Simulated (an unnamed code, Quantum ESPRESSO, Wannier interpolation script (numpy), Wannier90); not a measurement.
# MnPd: intrinsic Hall effects, part 2 of 3

How large a transverse current does the Berry curvature of MnPd drive, and how does it follow the filling?

Quantum ESPRESSO and Wannier90; PBE, plane waves, spinors with spin–orbit coupling; Wannier interpolation.

So far. Step 2 (The state with spin–orbit coupling): The run ends ferromagnetic, in the typed pattern.

In doubt: a PseudoDojo file used here is known to give poor structures and forces, which bears on pressures, cells, forces and phonons.

## (6) Wannier90

Level of this step: PBE plane-wave DFT on spinors with spin-orbit coupling, PseudoDojo norm-conserving fully relativistic potentials; Wannier functions (Wannier90).

The subspace is chosen for smoothness across the zone with the frozen states kept; with no localisation steps the functions are the projections of the trial orbitals on that subspace.

Contents of w.win:

```
num_wann = 36
num_bands = 74
exclude_bands = 1-16
dis_win_max = 60.93
dis_froz_max = 20.47
dis_num_iter = 100
dis_conv_tol = 1e-7
dis_mix_ratio = 0.8
num_iter = 0
conv_tol = 1e-6
conv_window = 4
num_print_cycles = 50
guiding_centres = true
spinors = true
spn_formatted = true
write_u_matrices = true
begin projections
f=0.000000,0.000000,0.000000:s;p;d
f=0.500000,0.500000,0.500000:s;p;d
end projections
begin unit_cell_cart
ang
 3.11012508 0.00000000 0.00000000
 0.00000000 3.11012508 0.00000000
 0.00000000 0.00000000 3.11012508
end unit_cell_cart
begin atoms_frac
Mn 0.00000000 0.00000000 0.00000000
Pd 0.50000000 0.50000000 0.50000000
end atoms_frac
mp_grid = 5 5 5
begin kpoints
 0.0000000000 0.0000000000 0.0000000000
 0.0000000000 0.0000000000 0.2000000000
 0.0000000000 0.0000000000 0.4000000000
 ... (the rest of the uniform mesh)
end kpoints
```

Launch:

```
OMP_NUM_THREADS=1 mpirun -n 2 wannier90.x w > wannier90.out
```

The program printed:

```text
[excerpt: banners, tables of k-points and intermediate centres left out]
                                    SYSTEM
                                    ------
                              Lattice Vectors (Ang)
                    a_1     3.110125   0.000000   0.000000
                    a_2     0.000000   3.110125   0.000000
                    a_3     0.000000   0.000000   3.110125
                   Unit Cell Volume:      30.08386  (Ang^3)
                        Reciprocal-Space Vectors (Ang^-1)
                    b_1     2.020236   0.000000   0.000000
                    b_2     0.000000   2.020236   0.000000
                    b_3     0.000000   0.000000   2.020236
 *----------------------------------------------------------------------------*
 |   Site       Fractional Coordinate          Cartesian Coordinate (Ang)     |
 +----------------------------------------------------------------------------+
 | mn   1   0.00000   0.00000   0.00000   |    0.00000   0.00000   0.00000    |
 | pd   1   0.50000   0.50000   0.50000   |    1.55506   1.55506   1.55506    |
 *----------------------------------------------------------------------------*
                                ------------
                                K-POINT GRID
                                ------------
             Grid size =  5 x  5 x  5      Total points =  125
 *---------------------------------- MAIN ------------------------------------*
 |  Number of Wannier Functions               :                36             |
 |  Number of Objective Wannier Functions     :                36             |
 |  Number of input Bloch states              :                74             |
[... cut ...]
  WF centre and spread    4  (  0.000000,  0.000000,  0.000000 )     1.82342679
  WF centre and spread    5  ( -0.000000, -0.000000,  0.000000 )     1.72943427
  WF centre and spread    6  ( -0.000000, -0.000000,  0.000000 )     1.82342115
  WF centre and spread    7  ( -0.000000, -0.000000, -0.000000 )     1.72943427
  WF centre and spread    8  (  0.000000, -0.000000, -0.000000 )     1.82342115
  WF centre and spread    9  ( -0.000000,  0.000000, -0.000000 )     0.56911151
  WF centre and spread   10  ( -0.000000, -0.000000,  0.000000 )     0.68547991
  WF centre and spread   11  ( -0.000000, -0.000000,  0.000000 )     0.56693653
  WF centre and spread   12  (  0.000000, -0.000000,  0.000000 )     0.62792618
  WF centre and spread   13  ( -0.000000,  0.000000, -0.000000 )     0.56693653
  WF centre and spread   14  (  0.000000, -0.000000,  0.000000 )     0.62792618
  WF centre and spread   15  ( -0.000000, -0.000000,  0.000000 )     0.56910509
  WF centre and spread   16  ( -0.000000, -0.000000, -0.000000 )     0.68548088
  WF centre and spread   17  (  0.000000, -0.000000,  0.000000 )     0.56693422
  WF centre and spread   18  (  0.000000, -0.000000, -0.000000 )     0.62792651
  WF centre and spread   19  (  1.555063,  1.555063,  1.555063 )     1.89784813
  WF centre and spread   20  (  1.555063,  1.555063,  1.555063 )     1.87474326
  WF centre and spread   21  (  1.555063,  1.555063,  1.555063 )     1.90161302
  WF centre and spread   22  (  1.555063,  1.555063,  1.555063 )     1.89917593
  WF centre and spread   23  (  1.555063,  1.555063,  1.555063 )     1.90167144
  WF centre and spread   24  (  1.555063,  1.555063,  1.555063 )     1.89919465
  WF centre and spread   25  (  1.555063,  1.555063,  1.555063 )     1.90167144
  WF centre and spread   26  (  1.555063,  1.555063,  1.555063 )     1.89919465
  WF centre and spread   27  (  1.555063,  1.555063,  1.555063 )     0.72943826
  WF centre and spread   28  (  1.555063,  1.555063,  1.555063 )     0.73278799
  WF centre and spread   29  (  1.555063,  1.555063,  1.555063 )     0.71201153
  WF centre and spread   30  (  1.555063,  1.555063,  1.555063 )     0.70792145
  WF centre and spread   31  (  1.555063,  1.555063,  1.555063 )     0.71201153
  WF centre and spread   32  (  1.555063,  1.555063,  1.555063 )     0.70792145
  WF centre and spread   33  (  1.555063,  1.555063,  1.555063 )     0.72946706
  WF centre and spread   34  (  1.555063,  1.555063,  1.555063 )     0.73278023
  WF centre and spread   35  (  1.555063,  1.555063,  1.555063 )     0.71200896
  WF centre and spread   36  (  1.555063,  1.555063,  1.555063 )     0.70792964
  Sum of centres and spreads ( 27.991126, 27.991126, 27.991126 )    42.67333038
         Spreads (Ang^2)       Omega I      =    24.221094468
        ================       Omega D      =     0.000015622
                               Omega OD     =    18.452220290
    Final Spread (Ang^2)       Omega Total  =    42.673330380
 Writing checkpoint file w.chk... done
 *---------------------------------------------------------------------------*
 |                               PLOTTING                                    |
 *---------------------------------------------------------------------------*
 *===========================================================================*
 *===========================================================================*
 All done: wannier90 exiting
```

Read from the output:

| Property | Result |
| --- | --- |
| gauge-invariant spread | 24.22 Å² |
| diagonal spread | 1.56e-5 Å² |
| off-diagonal spread | 18.45 Å² |
| total spread | 42.67 Å² |

## (7) Hall conductivity by postw90

postw90 sums the same curvature point by point at zero temperature, here on a coarse mesh as a check of size and sign.

Contents of w.win:

```
(the same file with)
berry = true
berry_task = ahc
berry_kmesh = 15 15 15
berry_curv_adpt_kmesh = 3
berry_curv_adpt_kmesh_thresh = 200
fermi_energy_min = 16.4734
fermi_energy_max = 18.4734
fermi_energy_step = 0.1
```

Launch:

```
OMP_NUM_THREADS=1 mpirun -n 2 postw90.x w > ahc.out
```

The program printed:

```text
[excerpt: banners, tables of k-points and intermediate centres left out]
                                    SYSTEM
                                    ------
                              Lattice Vectors (Ang)
                    a_1     3.110125   0.000000   0.000000
                    a_2     0.000000   3.110125   0.000000
                    a_3     0.000000   0.000000   3.110125
                   Unit Cell Volume:      30.08386  (Ang^3)
                        Reciprocal-Space Vectors (Ang^-1)
                    b_1     2.020236   0.000000   0.000000
                    b_2     0.000000   2.020236   0.000000
                    b_3     0.000000   0.000000   2.020236
 *----------------------------------------------------------------------------*
 |   Site       Fractional Coordinate          Cartesian Coordinate (Ang)     |
 +----------------------------------------------------------------------------+
 | mn   1   0.00000   0.00000   0.00000   |    0.00000   0.00000   0.00000    |
 | pd   1   0.50000   0.50000   0.50000   |    1.55506   1.55506   1.55506    |
 *----------------------------------------------------------------------------*
 *-------------------------------- POSTW90 -----------------------------------*
 |  Number of Wannier Functions               :                36             |
 |  Number of electrons per state             :                 1             |
 |  Scissor shift applied to conduction bands :             0.000             |
 |  Number of valence bands                   :       not defined             |
 |  Fermi energy     :      21 steps from   16.473 to   18.473 eV             |
 |  Output verbosity (1=low, 5=high)          :                 1             |
 |  Timing Level (1=low, 5=high)              :                 1             |
[... cut ...]
 ==========    -0.0000     0.0000  -174.3812
 Fermi energy (ev):   17.4734
  Points triggering refinement:    0( 0.00%)
 AHC (S/cm)       x          y          z
 ==========     0.0000     0.0000  -373.8075
 Fermi energy (ev):   17.5734
  Points triggering refinement:    0( 0.00%)
 AHC (S/cm)       x          y          z
 ==========    -0.0000     0.0000   -74.2997
 Fermi energy (ev):   17.6734
  Points triggering refinement:   24( 0.71%)
 AHC (S/cm)       x          y          z
 ==========    -0.0000     0.0000  -113.9436
 Fermi energy (ev):   17.7734
  Points triggering refinement:   32( 0.95%)
 AHC (S/cm)       x          y          z
 ==========    -0.0000    -0.0000   293.4270
 Fermi energy (ev):   17.8734
  Points triggering refinement:    0( 0.00%)
 AHC (S/cm)       x          y          z
 ==========     0.0000     0.0000   -27.4164
 Fermi energy (ev):   17.9734
  Points triggering refinement:    0( 0.00%)
 AHC (S/cm)       x          y          z
 ==========     0.0000    -0.0000  -105.3181
 Fermi energy (ev):   18.0734
  Points triggering refinement:    0( 0.00%)
 AHC (S/cm)       x          y          z
 ==========    -0.0000     0.0000  -505.8295
 Fermi energy (ev):   18.1734
  Points triggering refinement:    0( 0.00%)
 AHC (S/cm)       x          y          z
 ==========     0.0000    -0.0000  -343.5220
 Fermi energy (ev):   18.2734
  Points triggering refinement:    0( 0.00%)
 AHC (S/cm)       x          y          z
 ==========    -0.0000    -0.0000  -207.9583
 Fermi energy (ev):   18.3734
  Points triggering refinement:    0( 0.00%)
 AHC (S/cm)       x          y          z
 ==========    -0.0000     0.0000  -845.4846
 Fermi energy (ev):   18.4734
  Points triggering refinement:    0( 0.00%)
 AHC (S/cm)       x          y          z
 ==========    -0.0000     0.0000  -540.0925
 *===========================================================================*
 *===========================================================================*
 All done: postw90 exiting
```

T = 0 K, mesh [15, 15, 15]. The anomalous Hall conductivity, xy by shift of the Fermi energy, zero at the Fermi energy typed for the model:

| shift of the Fermi energy (eV) | anomalous Hall conductivity, xy (S/cm) |
| --- | --- |
| -1.000 | -286 |
| -0.900 | -586 |
| -0.800 | -508 |
| -0.700 | -312 |
| -0.600 | -158 |
| -0.500 | -150 |
| -0.400 | -111 |
| -0.300 | -111 |
| -0.200 | -64 |
| -0.100 | -174 |
| 0.000 | -374 |
| 0.100 | -74.3 |
| 0.200 | -114 |
| 0.300 | 293 |
| 0.400 | -27.4 |
| 0.500 | -105 |
| 0.600 | -506 |
| 0.700 | -344 |
| 0.800 | -208 |
| 0.900 | -846 |
| 1.000 | -540 |

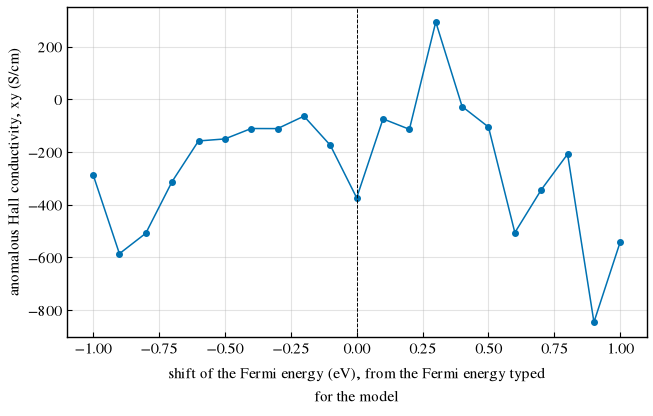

Anomalous Hall conductivity, xy, plotted against shift of the Fermi energy.

The scan is centred on the Fermi energy typed for the model. At zero temperature and on this coarse mesh it is a rough check.

## (8) Interpolation on dense meshes

Now the model is summed over the zone. Several meshes show the convergence; the finer ones use the symmetry of the state to skip equivalent points.

A script takes Wannier90's subspace and gauge as they are, with no iterations of its own, and reads the exact spin matrices. Pairs of states closer than 0.02 eV are damped in the spin and orbital sums (the key broadening serves the optics alone). Meshes are rounded to multiples of the Wannier mesh, and the results are averaged over the point group, which imposes its zeros and equalities. The key l_leaves_out drops the listed p shells from the orbital operator. Vectors are given as (σ_yz, σ_zx, σ_xy). The axis is that of the majority spin, which the programs print as a positive magnetization (up less down electrons); the magnetic moment of electrons points against their spin, so papers that count along it give the other sign.

Contents of berry.in:

```
seed = w
model = wannier90
reduce_mesh = true
fermi_energy = 17.47342
temperature = 100
threads = 2
electrons = 17
moments = -0.000 0.000 3.986  0.000 -0.000 0.397
meshes = 20 20 20  40 40 40  60 60 60
outer_window = 9.07 60.93
frozen_window = 9.07 20.47
l_leaves_out = 2 5  # p shells of the metals
broadening = 0.2
plane = -0.5 -0.5 -0.0  1 0 0  0 1 0
plane_points = 61
node_window = 0.2
node_mesh = 14
```

Launch:

```
python berry.py berry.in
```

The program printed:

```text
Wannier interpolation of Berry-phase quantities

 bands 74, functions 36, k-points 125 (5 5 5), neighbours 6
 states in the outer window: 66 to 72; frozen: 20 to 24
 subspace: Omega_I = 24.2211 A^2 [...]; least singular value of the projections 2.02e-01; [...]; share on the trial orbitals 0.9907
 total spread 42.6733 A^2
   n      centre (A)                     spread (A^2)
   1    0.0000    0.0000    0.0000     1.7563
   2    0.0000    0.0000    0.0000     1.8053
   3    0.0000    0.0000    0.0000     1.7294
   4    0.0000    0.0000    0.0000     1.8234
   5    0.0000    0.0000    0.0000     1.7294
   6    0.0000    0.0000    0.0000     1.8234
[...]
sums are averaged over 16 operations of the point group (8 with time reversal)
 Fermi level of the model for 17 electrons at 100 K: 17.3609 eV (-113 meV from the typed one)
 model ready after 11 s

 anomalous Hall conductivity at the Fermi level (S/cm)
   mesh            T = 0: yz          zx          xy    |  T: yz          zx          xy       seconds   points summed
   20   20   20          0.0         0.0       -36.9  |         0.0         0.0       -30.4      12.1      8000
   40   40   40          0.0         0.0        38.7  |         0.0         0.0     -1667.3      14.2      9375
   60   60   60          0.0         0.0       118.1  |         0.0         0.0        83.1      36.6     24500
 mesh 20 20 20: spin Hall z:xy x:yz y:zx     154.9     898.1    1211.4; orbital     866.0     963.9    1007.0; Nernst   0.000   0.000   0.294
 mesh 40 40 40: spin Hall z:xy x:yz y:zx      85.7     643.9     776.3; orbital     833.9     839.8     929.8; Nernst   0.000   0.000 -21.584
 mesh 60 60 60: spin Hall z:xy x:yz y:zx      46.0     863.6     856.6; orbital     740.1     892.7     944.0; Nernst   0.000   0.000   0.342
 largest part removed by the averaging on the shifted mesh 20 20 20 (noise of model and mesh): ahc 67, shc 471, ohc 258

 at the Fermi level, T = 100 K: states below 16.999, density of states 1.339 /eV a cell
 anomalous Nernst conductivity yz zx xy (A/(m K)):     0.000     0.000     0.342
 plasma energies xx yy zz (eV):    6.911    6.911    6.811
 spin moment of the model (muB):    0.000    0.000    4.470
 orbital moment about the atoms (muB):   0.0000   0.0000   0.0480
 spin Hall conductivity ((hbar/e) S/cm); rows current, columns field
   x         0.0        0.0        0.0
             0.0        0.0      863.6
             0.0     -856.6        0.0
   y         0.0        0.0     -863.6
             0.0        0.0        0.0
           856.6        0.0        0.0
   z         0.0       46.0        0.0
           -46.0        0.0        0.0
             0.0        0.0        0.0
 orbital (atom-centred) Hall conductivity ((hbar/e) S/cm); rows current, columns field
   x         0.0        0.0        0.0
             0.0        0.0      892.7
             0.0     -944.0        0.0
   y         0.0        0.0     -892.7
             0.0        0.0        0.0
           944.0        0.0        0.0
   z         0.0      740.1        0.0
          -740.1        0.0        0.0
             0.0        0.0        0.0
[...]
curvature map on 61 x 61 points: largest |Omega| x y z (A^2)        0.0        0.0       15.6

 touching points of neighbouring bands within 0.2 eV: 30 found (13 s; the search isn't exhaustive)
    k (fractional)              lower band  E-EF (eV)  Chern number
   0.0800   0.4408   0.0000       18       0.135 line or unresolved
   0.4408   0.0800   0.0000       18       0.135 line or unresolved
   0.0655  -0.5000   0.1841       18      -0.170 line or unresolved
  -0.5000   0.0655   0.1841       18      -0.170 line or unresolved
   0.5000   0.0655  -0.1841       18      -0.170 line or unresolved
   0.0655   0.5000  -0.1841       18      -0.170 line or unresolved
   0.1651   0.0866  -0.5000       18      -0.151 line or unresolved
   0.0866   0.1651  -0.5000       18      -0.151 line or unresolved
  -0.2171   0.0357   0.5000       18      -0.194 line or unresolved
   0.0357  -0.2171   0.5000       18      -0.194 line or unresolved
   0.5000   0.0680  -0.4991       17       0.184 line or unresolved
   0.0680  -0.5000  -0.4991       17       0.184 line or unresolved
  -0.4994  -0.4674   0.0000       17      -0.019 line or unresolved
   0.4596   0.0897   0.3663       17       0.072 line or unresolved
   0.0897   0.4596   0.3663       17       0.072 line or unresolved
  -0.0655   0.5000   0.1841       18      -0.170 line or unresolved
   0.5000  -0.0655   0.1841       18      -0.170 line or unresolved
   0.1937  -0.0589   0.5000       18      -0.173 line or unresolved
  -0.0589   0.1937   0.5000       18      -0.173 line or unresolved
   0.4596  -0.0897   0.3663       17       0.073 line or unresolved
  -0.0897   0.4596   0.3663       17       0.073 line or unresolved
   0.1073  -0.1440  -0.5000       18      -0.141 line or unresolved
  -0.1440   0.1073  -0.5000       18      -0.141 line or unresolved
  -0.1268  -0.1245   0.5000       18      -0.138 line or unresolved
  -0.5000  -0.0655  -0.1841       18      -0.170 line or unresolved
  -0.0655  -0.5000  -0.1841       18      -0.170 line or unresolved
  -0.5000   0.5000  -0.1255       17       0.090       -1
  -0.4596   0.0897   0.3663       17       0.072 line or unresolved
   0.0897  -0.4596   0.3663       17       0.072 line or unresolved
  -0.5000  -0.5000   0.0771       16       0.091       -1

 done after 95 s
```

Elapsed: 95 s, on 2 threads; peak memory 0.6 GiB.

The model could not be held against a path, so its sums are not taken as properties.

Read from the output:

| Quantity | Value |
| --- | --- |
| least singular value of the projections | 0.2020 |

[end of part 2 of 3]

[Logs and program files are shortened in this print: banners, set-up blocks, solver, clock and traceback lines can be left out without a mark of their own.]

[Logs are printed without paths, hosts, clocks, repeated set-up lines and the standing remarks that a program may print on its own settings, such as how far it seeks lower states.]

[Hosts, paths, dates, database ids (printed as entryN), source tags and the programs' standing remarks are cut or masked in the printed files.]

[Where a cell is said to come from a database of computed structures, the database is the Materials Project.]

[Lattice constants of own cells that a recipe calls measured were typed without a cited source.]

[This study's Quantum ESPRESSO runs used version 7.5.]
